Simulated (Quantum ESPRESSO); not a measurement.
# FeClO: magnetism against biaxial strain, part 2 of 2

Wanted: the trend of the moments of FeClO with biaxial strain.

Quantum ESPRESSO 7.5; PBE with U = 4.5 eV on Fe d (ortho-atomic projectors); plane waves with GBRV 1.5 PBE potentials, no spin-orbit coupling.

So far, absolute magnetization (μB): step 2 (biaxial 0.96, ferro ++) 10.0; step 3 (biaxial 0.96, antiferro +-) 9.15.

## Step 5: Biaxial 1.04, ferro ++

pw.in

```
&CONTROL
  calculation = 'scf'
  prefix = 'pwscf'
  outdir = './tmp'
  pseudo_dir = './pseudo'
  disk_io = 'nowf'
  tprnfor = .true.
  tstress = .true.
/
&SYSTEM
  ibrav = 0
  nat = 6
  ntyp = 3
  ecutwfc = 40
  ecutrho = 280
  nbnd = 43
  occupations = 'smearing'
  smearing = 'fd'
  degauss = 0.00367493
  nspin = 2
  starting_magnetization(1) = 0.25
  starting_magnetization(2) = 0
  starting_magnetization(3) = 0
/
&ELECTRONS
  conv_thr = 1.2d-08
  electron_maxstep = 150
  mixing_beta = 0.3
/
ATOMIC_SPECIES
Fe     55.8450 fe_pbe_v1.5.uspp.F.UPF
Cl     35.4500 cl_pbe_v1.4.uspp.F.UPF
O      15.9990 o_pbe_v1.2.uspp.F.UPF
CELL_PARAMETERS angstrom
   3.4340800000    0.0000000000    0.0000000000
   0.0000000000    3.9312000000    0.0000000000
   0.0000000000    0.0000000000    7.9170000000
ATOMIC_POSITIONS crystal
Fe      0.5000000000    0.0000000000    0.1156800000
Fe      0.0000000000    0.5000000000    0.8843200000
Cl      0.0000000000    0.0000000000    0.3300300000
Cl      0.5000000000    0.5000000000    0.6699700000
O       0.0000000000    0.0000000000    0.9516800000
O       0.5000000000    0.5000000000    0.0483200000
K_POINTS automatic
6 6 6 0 0 0
HUBBARD {ortho-atomic}
U Fe-3d 4.5000
```

Run with:

```sh
$ OMP_NUM_THREADS=1 mpirun -n 2 pw.x -nk 2 -in pw.in > pw.out
```

The program printed:

```text
     [... lines left out ...]
Program PWSCF v.7.5 starts
     [... lines left out ...]
     number of atoms/cell      =            6
     [... lines left out ...]
     number of electrons       =        58.00
     number of Kohn-Sham states=           43
     kinetic-energy cutoff     =      40.0000  Ry
     charge density cutoff     =     280.0000  Ry
     scf convergence threshold =      1.2E-08
     [... lines left out ...]
      8 Sym. Ops., with inversion, found ( 4 have fractional translation)
     [... lines left out ...]
     number of k points=    64  Fermi-Dirac smearing, width (Ry)=  0.0037
     [... lines left out ...]
     iteration # 14     ecut=    40.00 Ry     beta= 0.30
     [... lines left out ...]
     Magnetic moment per site  (integrated on atomic sphere of radius R)
     atom   1 (R=0.245)  charge= 13.0356  magn=  3.9812
     atom   2 (R=0.245)  charge= 13.0356  magn=  3.9812
     atom   3 (R=0.290)  charge=  5.2742  magn=  0.1888
     atom   4 (R=0.290)  charge=  5.2742  magn=  0.1888
     atom   5 (R=0.245)  charge=  5.5574  magn=  0.3982
     atom   6 (R=0.245)  charge=  5.5574  magn=  0.3982
     [... lines left out ...]
     Tr[ns(  1)] (up, down, total) =   4.98616  0.71735  5.70351
     [... lines left out ...]
     Tr[ns(  2)] (up, down, total) =   4.98616  0.71735  5.70351
     [... lines left out ...]
     the Fermi energy is     5.4061 ev
!    total energy              =    -631.78688271 Ry
     estimated scf accuracy    <          2.3E-09 Ry
     smearing contrib. (-TS)   =      -0.00000000 Ry
     [... lines left out ...]
     total magnetization       =    10.00 Bohr mag/cell
     absolute magnetization    =    10.01 Bohr mag/cell
     convergence has been achieved in  14 iterations
     [... lines left out ...]
     Total force =     0.022847     Total SCF correction =     0.000181
     [... lines left out ...]
          total   stress  (Ry/bohr**3)                   (kbar)     P=      -23.63
     [... lines left out ...]
```

It took 2.7 min on 2 MPI ranks of AMD EPYC 7R43, shared host; peak memory 0.68 GiB; 5.5 min of CPU time.

Numbers from this step:

```yaml
smearing_term_ts: 1.35e-8 eV
pressure: -2.363 GPa
magnetization: 10 μB
absolute_magnetization: 10.01 μB
final_state: ferromagnetic
largest_moment: 3.981 μB
```

## Step 6: What a mistake does

One input was spoiled on purpose, to see how the program answers.

Edit pw.in of step 5 so:

```diff
@@ -20,2 +20,3 @@
   nspin = 2
+  noncolin = .true.
   starting_magnetization(1) = 0.25
@@ -26,3 +27,3 @@
   conv_thr = 1.2d-08
-  electron_maxstep = 150
+  electron_maxstep = 75
   mixing_beta = 0.3
@@ -34,4 +35,4 @@
 CELL_PARAMETERS angstrom
-   3.4340800000    0.0000000000    0.0000000000
-   0.0000000000    3.9312000000    0.0000000000
+   3.3020000000    0.0000000000    0.0000000000
+   0.0000000000    3.7800000000    0.0000000000
    0.0000000000    0.0000000000    7.9170000000
```

The program printed:

```text
     [... lines left out ...]
Program PWSCF v.7.5 starts
     Error in routine iosys (1):
     noncolin .and. nspin==2 are conflicting flags
 %%%%%%%%%%%%%%%%%%%%%%%%%%%%%%%%%%%%%%%%%%%%%%%%%%%%%%%%%%%%%%%%%%%%%%%%%%%%%%
     stopping ...
```

The job ended after 0.8 s (2 MPI ranks; peak memory 0.05 GiB).

The program refused the input before any cycle.

The program's message: “iosys (1): noncolin .and. nspin==2 are conflicting flags”

The fault put into the input: nspin and noncolin together.

## Step 7: The series

The runs not shown differ from these in the moved quantity alone.

States, by row:

| biaxial | ferro ++ | antiferro +- | no spin polarisation |
| --- | --- | --- | --- |
| 0.96 | ferromagnetic | antiferromagnetic | non-magnetic |
| 0.98 | ferromagnetic | antiferromagnetic | non-magnetic |
| 1 | ferromagnetic | antiferromagnetic | non-magnetic |
| 1.02 | ferromagnetic | antiferromagnetic | non-magnetic |
| 1.04 | ferromagnetic | antiferromagnetic | non-magnetic |

The largest site moment by biaxial:

```
biaxial (factor)  ferro ++ (μB)  antiferro +- (μB)
          0.9600           3.85               3.81
          0.9800           3.89               3.86
          1.0000           3.92               3.90
          1.0200           3.95               3.93
          1.0400           3.98               3.96
```

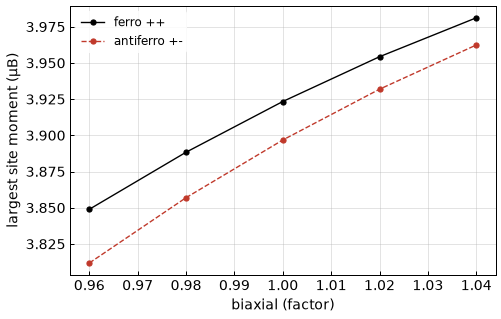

Largest site moment against biaxial.

Energy less that of the parallel start against biaxial; values in meV a seeded atom:

```
biaxial (factor)  antiferro +-  no spin polarisation
          0.9600         -72.1                  2004
          0.9800         -57.7                  2252
          1.0000         -46.1                  2476
          1.0200         -36.6                  2677
          1.0400         -28.7                  2854
```

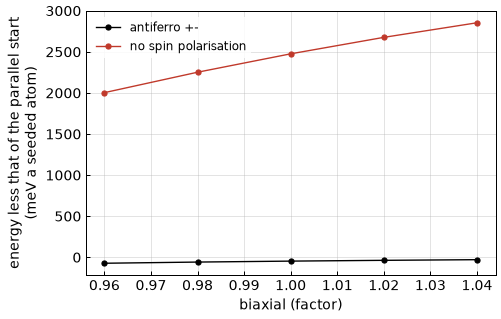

Energy less that of the parallel start, plotted against biaxial.

Energy over the lowest against biaxial; values in meV an atom:

```
biaxial (factor)  ferro ++  antiferro +-  no spin polarisation
          0.9600       138           114                   806
          0.9800      68.7          49.5                   820
          1.0000      28.2          12.8                   854
          1.0200      12.2             0                   904
          1.0400      17.0          7.46                   968
```

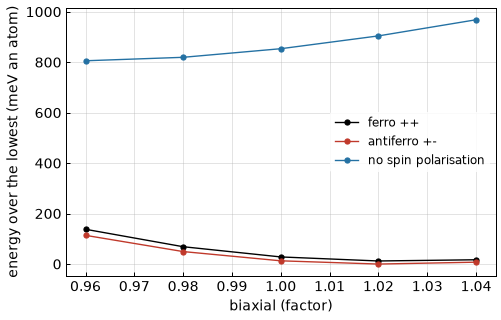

Energy over the lowest against biaxial.

## Step 8: Outcome

```
moment, parallel start       : 3.85 to 3.98 μB
states met from these starts : antiferromagnetic and ferromagnetic
```

What this shows: The moment of the parallel start goes from 3.85 μB at 0.96 to 3.98 μB at 1.04. The net moment of the cell goes from 10 to 10 μB. The radius of the spheres follows the nearest distance, so part of the change of the site moments is the spheres'. The largest moment of the start antiferro +- lies between 3.81 and 3.96 μB. The start antiferro +- lies under the parallel one at every finished point, by 28.7 to 72.1 meV a seeded atom.

[Logs and program files are shortened in this print: banners, set-up blocks, solver, clock and traceback lines can be left out without a mark of their own.]

[Logs are printed without paths, hosts, clocks, repeated set-up lines and the standing remarks that a program may print on its own settings, such as how far it seeks lower states.]

[Hosts, paths, dates, database ids (printed as entryN), source tags and the programs' standing remarks are cut or masked in the printed files.]

[Where a cell is said to come from a database of computed structures, the database is the Materials Project.]
